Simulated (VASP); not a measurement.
# YB₆: density of states

YB₆ (space group Pm3̄m, No. 221), with a = 4.043 Å. Calculated in VASP with the LDA functional (8 × 8 × 8 k-points). The cell was relaxed with LDA. Zero is the Fermi level.

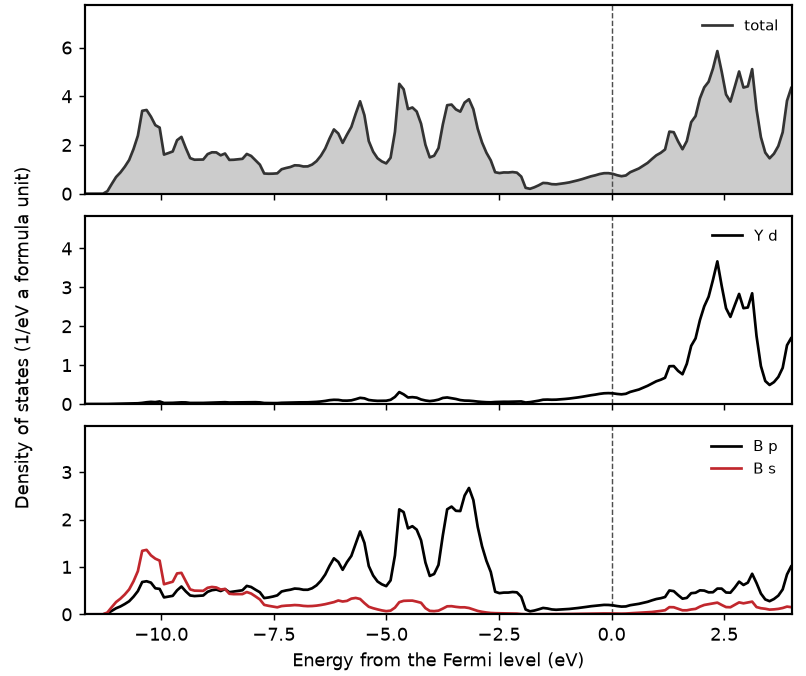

The density of states at the Fermi level is 0.83 per eV and formula unit; within 0.3 eV of it the states are a mix of Y d (35 %) and B p (25 %). From about −11.2 eV up to zero the filled states follow one another without a break and hold 19 electrons a formula unit; taken together they are mainly B p (about 45 %). Of the uppermost eV alone B p makes up only about 25 %. The run's other 10 electrons a formula unit lie deeper. Shares are parts of the total, and like the curves by orbital they count only what lies inside spheres round the atoms.

Run time: 13 s on 4 MPI ranks of Intel Xeon 6975P-C (Granite Rapids), shared host (VASP, SCF and DOS, LDA, YB6, 7 atoms, k-mesh 8×8×8, cutoff 420 eV).
